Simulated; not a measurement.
# Charge state +1 of O_i (4-fold void) in SnO2 (P4_2/mnm), part 2 of 3

One charge state (+1) of a self-interstitial in SnO2 (P4_2/mnm), run in a cell of 72 host atoms with 1 O put in.

Plane-wave PAW DFT, PBEsol; relaxation and single points of a defect supercell at fixed charge in a uniform background.

So far: The starting structure; Relaxing the atoms, PBEsol.

## 2. Relaxing the atoms, PBEsol (continued)

Level of this step: plane-wave PAW DFT, PBEsol; relaxation of all atoms of a defect supercell at fixed charge in a uniform background; PAW set soft_1.

The steps of the relaxation:

| step | energy less that of the first step (eV) | largest force component (eV/Å) |
| --- | --- | --- |
| 1 | 0.0000 | 3.0596 |
| 2 | -2.6155 | 1.5930 |
| 3 | -3.0951 | 0.7912 |
| 4 | -3.1502 | 0.7922 |
| 5 | -3.3276 | 0.5361 |
| 6 | -3.4351 | 0.8168 |
| 7 | -3.6372 | 0.3819 |
| 8 | -3.6021 | 2.3445 |
| 9 | -3.7056 | 0.3629 |
| 10 | -3.7472 | 0.1898 |
| 11 | -3.7597 | 0.2850 |
| 12 | -3.7449 | 0.3763 |
| 13 | -3.7657 | 0.1555 |
| 14 | -3.7697 | 0.0324 |
| 15 | -3.7696 | 0.0539 |
| 16 | -3.7697 | 0.0324 |
| 17 | -3.7695 | 0.0544 |
| 18 | -3.7699 | 0.0133 |

Relaxation steps 8, 12, 15, 17 were tried and not accepted.

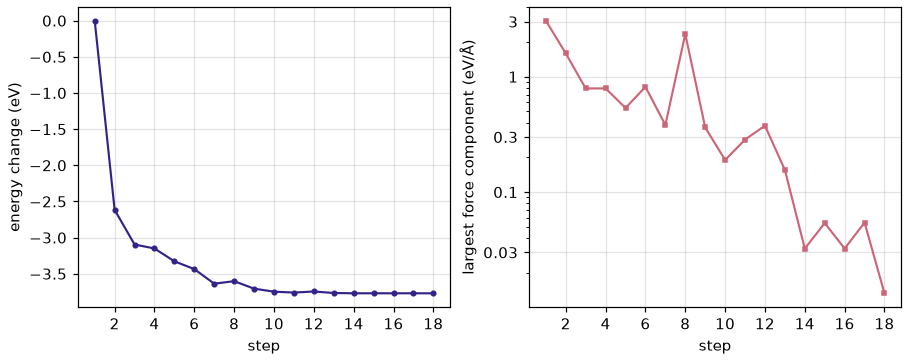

Energy and largest force along the relaxation.

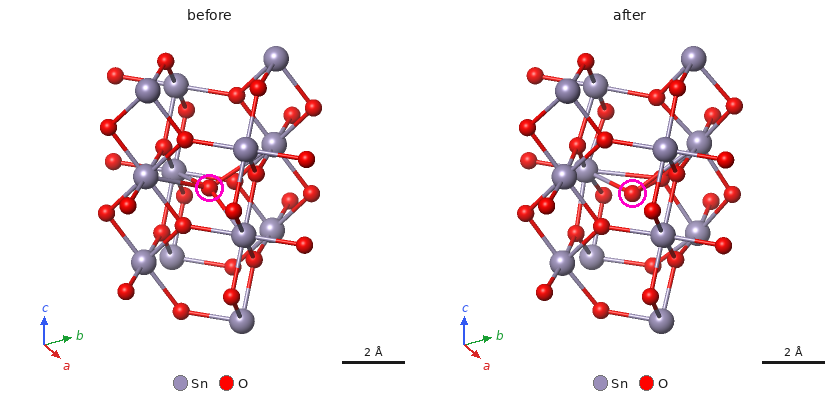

Before and after: the atoms that start within 5 Å of the centre. O73, which moves most, is ringed if it is among them.

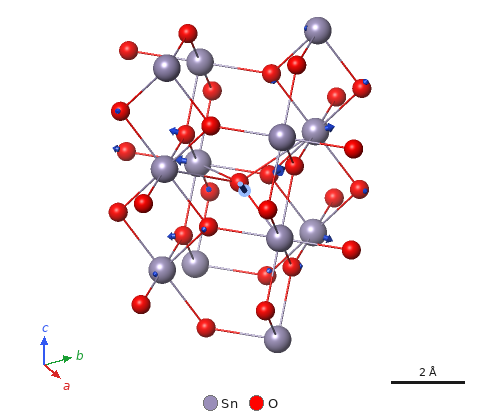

Displacements in the relaxation from the typed sites near the centre, exaggerated, the mean shift taken out; the longest in the cell stands for 0.97 Å.

The atoms that moved most (Å, from the sites as typed, ahead of the random displacement, the mean shift of all atoms taken out):

| atom | dx | dy | dz | length |
| --- | --- | --- | --- | --- |
| O73 | -0.583 | 0.466 | -0.615 | 0.967 |
| O15 | -0.112 | 0.327 | -0.019 | 0.346 |
| Sn14 | -0.164 | -0.213 | 0.023 | 0.269 |
| Sn7 | 0.131 | 0.156 | -0.071 | 0.216 |
| Sn13 | 0.119 | 0.149 | 0.083 | 0.208 |
| O35 | -0.102 | -0.161 | 0.052 | 0.198 |
| O29 | -0.090 | -0.149 | -0.023 | 0.176 |
| O72 | -0.118 | -0.094 | 0.010 | 0.151 |

The largest force component ends at 0.0133 eV/Å, within the tolerance of 0.02 eV/Å. The energy fell by 3.77 eV, counted from the randomly displaced start.

Neighbours of O73 at the end:

| atom | distance (Å) |
| --- | --- |
| O15 | 1.397 |
| Sn14 | 2.079 |
| O29 | 2.419 |
| O35 | 2.495 |
| O36 | 2.519 |
| O10 | 2.646 |
| O16 | 2.662 |
| Sn7 | 2.741 |
| Sn13 | 2.780 |

Among the atoms that came to bonding distance: O15–O73 1.40 Å (from 1.82).

## 3. Single point on the relaxed structure

Defect states can disperse in a cell of this size, so the energy is taken again at a 2×2×2 shifted mesh, on the relaxed structure. This run also reports how far each state near the gap is spread, and the spin density at the nuclei.

The sampling is now a 2×2×2 shifted mesh.

The input, qp1_M1.point/input.yaml:

```yaml
crystal:
  checkpoint: "../qp1_M1.relax.run"
  host: checkpoint
total_charge: 1
basis:
  ecutwfc: 420
  xc_grid: 2
hamiltonian:
  xc: pbesol
  pseudopotentials: { kind: paw, paw: { folder: soft_1 }, xc_functional: pbe }
kpoints:
  mp_grid: { grid: [2, 2, 2], shift: [0.5, 0.5, 0.5] }
magnetization:
  spin_polarized: true
  initial_magnetization: 1
  spin_locking: { lock_magnetization: hard }
scf:
  occupations: { method: fermi_dirac, width: 0.01 }
  max_iter: 60
output:
  forces: true
  eigenvalues: true
  charged_corrections:
    epsilon: [4.6, 4.6, 4.91]
    static_epsilon: [13.48, 13.48, 10.41]
    defect_position: [0.25, 0.0, 0.727055]
  eigenstates: { localisation: true }
  populations: true
  efg: {}
  band_densities: [{ bands: [v1, v1] }, { bands: [c1, c1] }]
  write_density: true
  write_potential: true
  volumetric_format: npy
checkpoint:
  read: "../qp1_M1.relax.run"
  write: "../qp1_M1.point.run"
  compress: false
  write_wavefunctions: false
  write_every: 100000
```

Command:

```
$ dft run input.yaml --threads 4 --pin off --max-ram 15073MiB --backend cpu --events-out ev --progress --plain --runs-dir out
```

Numbers of over 12 decimals in the logs are rounded to 6 here.

The log of the run:

```text
[...]
crystal.checkpoint: the structure is that of <dir>, a `relax` run, at its step 18: its result, under pbesol at a charge of 1 e; 73 atoms read, 0 with a starting moment; crystal.structure_sha256 for this input is
Sn: output.efg is read without spin–orbit coupling, which moves field gradients at and beside such atoms by some per cent and up to a factor of two; PAW files take it under magnetization.noncollinear and magnetization.spin_orbit
[...]
Crystal: 73 atoms, lattice volume = 876.309 Å³
Basis set: ecut = 420 eV, 17113 PW (Γ), exchange–correlation on 128×128×144 points (8 copies of the dense FFT grid, shifted against one another)
Bands: 388, of which v1, the nominal top of the filled ones, is band 315 counted from 1 (314 counted from 0)
Symmetry: 1 space group operations
[...]
k-points: 4 of 8 (time reversal used)
[...]
Stability of the state it starts from, as read at its close in the collinear treatment: not read negative (Ritz values of 1 − χ₀K, real part plus size of imaginary part, from 1.0 to 1.1, by its mixing steps under no symmetry); [...]
Starting moments: Σ|m| = 1 μB on 73 of 73 sites; this step starts from the density that it was given
[...]
iter 1 solved again at ethr=2.81e-7 eV; its pass at ethr=3.10e-3 eV (dr2=1.77e-3 eV) is discarded
[...]
SCF iter   8: F=-170284.017493 eV  HF=-170284.017493 eV  |F-HF|=2.53e-9  |Δ(HF+E_count)|=   6.08e-9  Δρ=7.03e-7 (↑5.10e-7 ↓7.03e-7)  dr2=8.68e-9  dr2_m=6.65e-10  M=1.000 μB ∫|m|=1.098 μB  ethr=3.66e-12  ⟨swp⟩=8.0  Hψ=15885  notcnv=0
SCF 1 converged in 8 iterations: F = -170284.017493 eV  dr2 = 8.68e-9
[...]
SCF converged after 8 iterations
[...]
Magnetization: 1.0000 μB (315.0000 up, 314.0000 down)
Absolute magnetization: 1.0997 μB (∫|ρ↑−ρ↓|, with the PAW one-centre terms)
[...]
Per-site moments (μB) at R_I (Å): [(-3.033878578980009e-6, 0.849162), (-0.000238872, 0.849212), (0.00256407, 0.851396), [... 70 left out ...]
Free energy (F): -170284.017493 eV
[...]
Internal energy: -170284.017493 eV  (E = F + TS)
E sigma→0 (E₀):  -170284.017493 eV
Fermi energy:    9.320138 (↑ 10.183377, ↓ 9.320132) eV
[...]
--- Forces (eV/Å), atoms counted from 1 ---
  atom   1  Sn     0.00035169     0.00078900    -0.00236694
  atom   2  Sn     0.00048961     0.01374849     0.03141181
  [... 7 atoms left out ...]
  atom  10  O     -0.01522707    -0.00132534     0.00174853
  [... 2 atoms left out ...]
  atom  13  Sn     0.00835381    -0.00206550     0.00100329
  atom  14  Sn    -0.01506223     0.00429270    -0.03532145
  atom  15  O     -0.00057652    -0.01141962     0.01813956
  atom  16  O      0.00291524     0.00473088     0.00215265
  [... 14 atoms left out ...]
  atom  31  Sn     0.02039538    -0.01033876    -0.00563475
  [... 3 atoms left out ...]
  atom  35  O     -0.00324183     0.01634763    -0.00701725
  atom  36  O      0.00023508    -0.00393380     0.00356055
  [... 13 atoms left out ...]
  atom  50  Sn     0.00060190    -0.00139610     0.01065094
  [... 22 atoms left out ...]
  atom  73  O     -0.00281536     0.01062606     0.00716824
  max |Σ_I F_I| component: 2.40e-5 eV/Å
--- PAW observables at the nuclei: V_zz in 10²¹ V/m², potentials from the cell's mean, atoms counted from 1 ---
  [... 18 lines on atoms farther from the defect left out ...]
  atom  10  O  V_zz =   -10.788570   η = 0.2617   by run symmetry: allowed
            electrostatic potential = -626.314769 V   contact ρ = 2147.508626 e/Å³   contact ρ_s (e/Å³): all electrons +0.004327, valence +0.026258
  [... 4 lines on atoms farther from the defect left out ...]
  atom  13  Sn V_zz =    +9.405796   η = 0.1984   by run symmetry: allowed
[...]
atom  14  Sn V_zz =    +6.661422   η = 0.0974   by run symmetry: allowed
[...]
atom  15  O  V_zz =   +21.950624   η = 0.6761   by run symmetry: allowed
[...]
atom  16  O  V_zz =   -10.556623   η = 0.2784   by run symmetry: allowed
[...]
atom  31  Sn V_zz =    +5.512879   η = 0.8850   by run symmetry: allowed
[...]
atom  35  O  V_zz =    -8.437344   η = 0.2676   by run symmetry: allowed
[...]
atom  36  O  V_zz =   -10.886098   η = 0.1181   by run symmetry: allowed
[...]
atom  50  Sn V_zz =    +5.391519   η = 0.6894   by run symmetry: allowed
[...]
atom  73  O  V_zz =   +23.297102   η = 0.6310   by run symmetry: allowed
[...]
F Makov-Payne    = n/a  (the rows are of the electrons' constant alone; dft place-levels tells what screens the charge)
[...]
--- Band table (eV; the first three rows and the last of 8) ---
[...]
[... further k-points left out ...]
--- Löwdin populations: 73 sites ---
  site symbol       q [e]    m [muB]
     0     Sn     12.2684    -0.0003
     1     Sn     12.2756    -0.0018
  [... 7 atoms left out ...]
     9      O      6.7776     0.0150
  [... 2 atoms left out ...]
    12     Sn     12.2695     0.0004
    13     Sn     12.2510    -0.0113
    14      O      6.3110     0.1570
    15      O      6.7754     0.0227
  [... 14 atoms left out ...]
    30     Sn     12.2787    -0.0020
  [... 3 atoms left out ...]
    34      O      6.7593     0.0899
    35      O      6.7792    -0.0003
  [... 13 atoms left out ...]
    49     Sn     12.2817    -0.0013
  [... 22 atoms left out ...]
    72      O      6.2008     0.4639
  spilling = 0.004826 (of n_electrons = 629.000000)
--- Band densities, each state counted as filled ---
  window                                       electrons  max residual (eV)  cut levels
  bands: [v1, v1]                    1.000000 + 1.000000             1.0e-4           0
  bands: [c1, c1]                    1.000000 + 1.000000             8.9e-5           0
```

Run time: 4.5 min. Hardware: 4 threads of Arm Neoverse V2, shared host; peak memory 6.3 GiB.

Under PBEsol at a 2×2×2 shifted mesh the largest force component on this structure is 0.04 eV/Å.

States next to the filling edge at the first k-point, on the run's own zero (eigenstates.tsv). The participation number counts the atoms that a state is spread over, of 73; bands count from 0.

| spin | band | energy (eV) | occupation | participation | largest share on | share |
| --- | --- | --- | --- | --- | --- | --- |
| down | 308 | 8.654 | 1.00 | 34.1 | O41 | 0.06 |
| down | 309 | 8.682 | 1.00 | 32.4 | O66 | 0.07 |
| down | 310 | 8.729 | 1.00 | 31.1 | O48 | 0.07 |
| down | 311 | 8.747 | 1.00 | 29.4 | O21 | 0.07 |
| down | 312 | 8.981 | 1.00 | 28.1 | O73 | 0.11 |
| down | 313 | 9.133 | 1.00 | 16.6 | O73 | 0.15 |
| down | 314 | 9.511 | 0.00 | 4.5 | O73 | 0.41 |
| down | 315 | 11.303 | 0.00 | 70.8 | Sn13 | 0.02 |
| down | 316 | 12.765 | 0.00 | 68.4 | Sn32 | 0.02 |
| down | 317 | 12.814 | 0.00 | 67.6 | Sn2 | 0.03 |
| down | 318 | 12.975 | 0.00 | 66.9 | Sn13 | 0.03 |
| up | 309 | 8.663 | 1.00 | 34.0 | O42 | 0.07 |
| up | 310 | 8.691 | 1.00 | 32.7 | O41 | 0.06 |
| up | 311 | 8.722 | 1.00 | 35.2 | O59 | 0.06 |
| up | 312 | 8.811 | 1.00 | 22.5 | O73 | 0.11 |
| up | 313 | 8.869 | 1.00 | 12.8 | O73 | 0.17 |
| up | 314 | 9.071 | 1.00 | 45.4 | O27 | 0.03 |
| up | 315 | 11.292 | 0.00 | 70.7 | Sn13 | 0.02 |
| up | 316 | 12.753 | 0.00 | 69.0 | Sn32 | 0.02 |
| up | 317 | 12.803 | 0.00 | 68.1 | Sn7 | 0.02 |
| up | 318 | 12.961 | 0.00 | 66.5 | Sn13 | 0.04 |
| up | 319 | 13.387 | 0.00 | 57.4 | Sn13 | 0.04 |

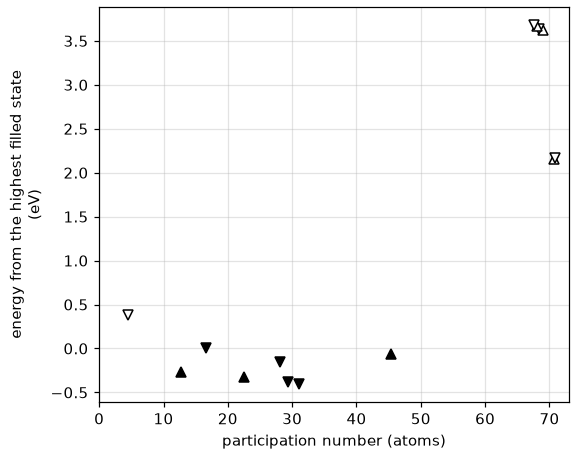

States next to the filling edge at the first k-point: energy against spread. Filled marks are occupied, open marks empty; triangles up and down are the spins.

Under PBEsol at the first k-point of a 2×2×2 shifted mesh, the highest filled state is spin down, spread over 17 of 73 atoms, and the lowest empty one, 0.38 eV above it, is spin down, spread over 4 of 73 atoms.

Löwdin populations of the atoms near the centre, and their excess over far atoms of the same element, which can also hold differences between inequivalent host sites (the log counts sites from 0):

| atom | distance from the centre (Å) | electrons | excess |
| --- | --- | --- | --- |
| O73 | 0.97 | 6.201 | -0.588 |
| O36 | 1.89 | 6.779 | -0.010 |
| O16 | 2.02 | 6.775 | -0.014 |
| O15 | 2.16 | 6.311 | -0.478 |
| O35 | 2.18 | 6.759 | -0.030 |
| Sn50 | 2.44 | 12.282 | 0.011 |
| Sn14 | 2.62 | 12.251 | -0.020 |
| Sn31 | 2.64 | 12.279 | 0.008 |

The largest moments in the atoms' spheres: O73 0.32, O29 0.15, O15 0.11, O35 0.08, O16 0.02, O17 0.02 μB.

Isotropic hyperfine couplings from the contact spin densities (Fermi contact term with core polarisation, no dipolar part), the largest:

| atom | isotope | distance from the centre (Å) | contact spin density (e/Å³) | A (MHz) |
| --- | --- | --- | --- | --- |
| Sn14 | 119Sn | 2.62 | -0.716 | 177.8 |
| Sn8 | 119Sn | 4.46 | -0.212 | 52.5 |
| Sn13 | 119Sn | 2.77 | 0.172 | -42.7 |
| Sn25 | 119Sn | 3.27 | -0.161 | 40.0 |
| Sn2 | 119Sn | 3.54 | -0.129 | 32.1 |
| Sn31 | 119Sn | 2.64 | -0.0886 | 22.0 |
| Sn32 | 119Sn | 5.35 | -0.0580 | 14.4 |
| O73 | 17O | 0.97 | 0.136 | -12.2 |
| Sn50 | 119Sn | 2.44 | -0.0471 | 11.7 |
| Sn7 | 119Sn | 3.41 | 0.0437 | -10.9 |

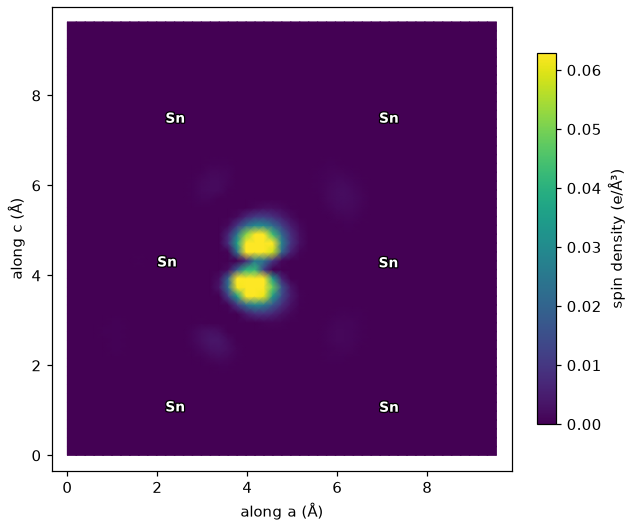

Spin density in the ac plane at fractional y = 0.000, through the centre, with atoms of Sn within 0.45 Å of it.

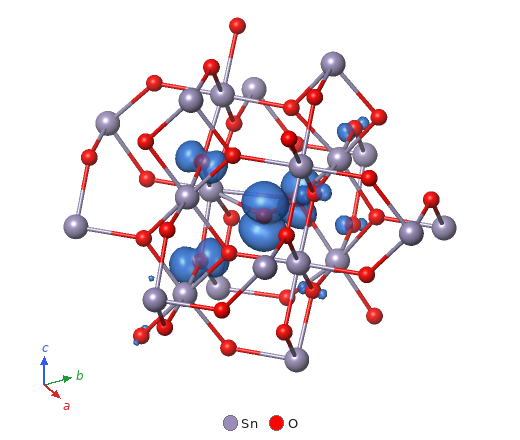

Surface of spin density = 0.028 e/Å³, which holds about 70 % of the integral of its size. Atoms within 5.5 Å of the centre are drawn.

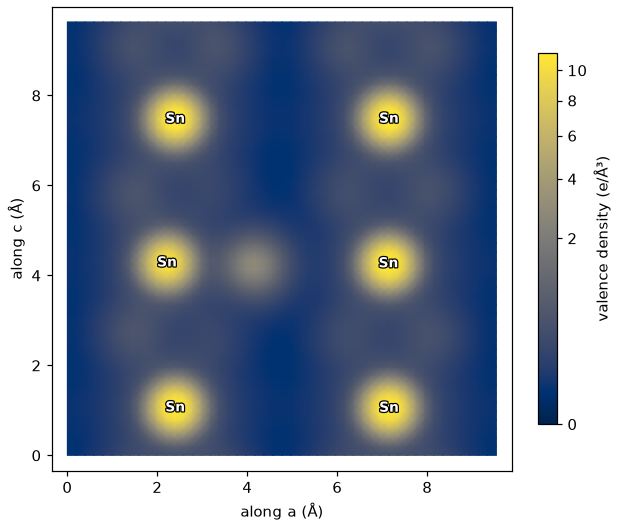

Valence density in the ac plane at fractional y = 0.000, through the centre, with atoms of Sn within 0.45 Å of it. It is the smooth field of the valence electrons, not physical close to the nuclei. The colour scale is stretched toward low values.

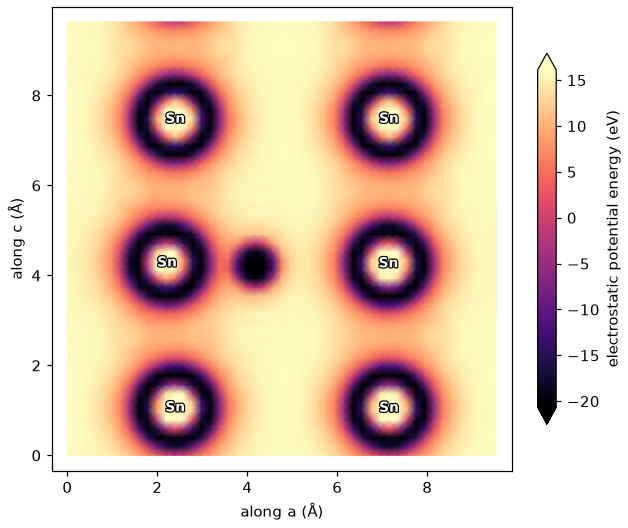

Electrostatic potential energy in the ac plane at fractional y = 0.000, through the centre, with atoms of Sn within 0.45 Å of it. With pseudopotentials it is smooth inside the atoms' cores, unlike the true potential.

(Continued in part 3 of 3.)

[Logs are printed without paths, hosts, clocks, repeated set-up lines and the standing remarks that a program may print on its own settings, such as how far it seeks lower states.]

[Hosts, paths, dates, database ids (printed as entryN), source tags and the programs' standing remarks are cut or masked in the printed files.]

[A defect's name tells the site on which it was built; relaxed atoms can leave that site.]

[For some hosts the program warned that the k-mesh of the response run may be too coarse for force constants and the static dielectric constant; such warnings are not shown here.]
